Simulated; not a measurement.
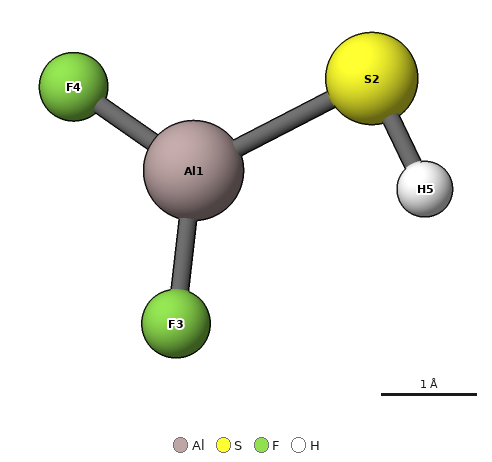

Figure 1. The input geometry (ball-and-stick view, seen at a tilt; atoms are numbered from 1 in the order of the input). Sticks mark near contacts.

## AlHSF₂: single-point calculation

AlHSF₂, computed with RKS B2PLYP (frozen core)/def2-TZVPP.

The geometry comes from this level: PBE0-D4/def2-TZVP.

Input file
```yaml
crystal:
  periodic: [false, false, false]
  atoms:
    - {symbol: Al, position_ang: [-0.498099, 0.210188, -1.422300]}
    - {symbol: S, position_ang: [0.516598, 1.981852, -2.105142]}
    - {symbol: F, position_ang: [0.292884, -1.217975, -1.295142]}
    - {symbol: F, position_ang: [-2.082287, 0.285097, -1.023259]}
    - {symbol: H, position_ang: [1.672543, 1.308316, -2.250902]}
basis:
  gaussian: {orbitals: def2-TZVPP}
hamiltonian: {xc: {name: B2PLYP}}
```

Run on 8 threads of Intel Xeon @ 2.50GHz, 54 GiB of memory available, shared host.

Launched with:
```bash
dft run in.yaml --threads 8 --pin off --events-out ev --progress --plain --max-ram 19148MiB
```

Output
```
Functional definition: B2PLYP
  name "B2PLYP"
  cite "Grimme, J. Chem. Phys. 124, 034108 (2006) doi:10.1063/1.2148954"
  cite "Becke, Phys. Rev. A 38, 3098 (1988) doi:10.1103/PhysRevA.38.3098"
  cite "Lee, Yang & Parr, Phys. Rev. B 37, 785 (1988) doi:10.1103/PhysRevB.37.785"
  parameter a = 0.53
  parameter c = 0.27
  exchange = (1 - a)*b88_x + a*exact_x
  correlation = (1 - c)*lyp_c + c*(mp2_os + mp2_ss)
983 factors; integrals over basis functions are off by at most 8.2e-4 eV
mean field evaluation 1: about -22871.3936 eV, gradient 4.9e1 eV
mean field evaluation 2: about -22871.4649 eV, gradient 4.9e1 eV
mean field evaluation 4: about -22875.0385 eV, gradient 2.2e0 eV
mean field evaluation 8: about -22875.0684 eV, gradient 1.6e-1 eV
mean field evaluation 16: about -22875.0685 eV, gradient 1.2e-4 eV
mean field -22875.06854252 eV, -840.6432636591 hartree, gradient 1.2e-6 eV, S^2 0.000000; 0 other end points of the search recorded, 0 dependent functions left out
12 core orbitals not correlated: weight in the atoms' cores, before any rotation towards them, 1.000 or more for the frozen orbitals, at most 0.000 for the correlated occupied ones
reference -22875.06868149 eV, -840.6432687665 hartree; 12, 12 occupied and 136, 136 virtual orbitals, 983 factors
second order -24.38704994 eV of doubles, -0.00000000 eV of singles
Total energy: -22881.65318498 eV, -840.8852448064 hartree
```

Results in brief

| quantity | value |
| --- | --- |
| outcome | converged |
| total energy | −22881.6532 eV |
| mean-field energy | −22875.0687 eV |
| SCF solution under orbital rotations | stable |
| wall time | 1.5 s (CPU time 9.2 s) |
| peak memory | 0.54 GiB |
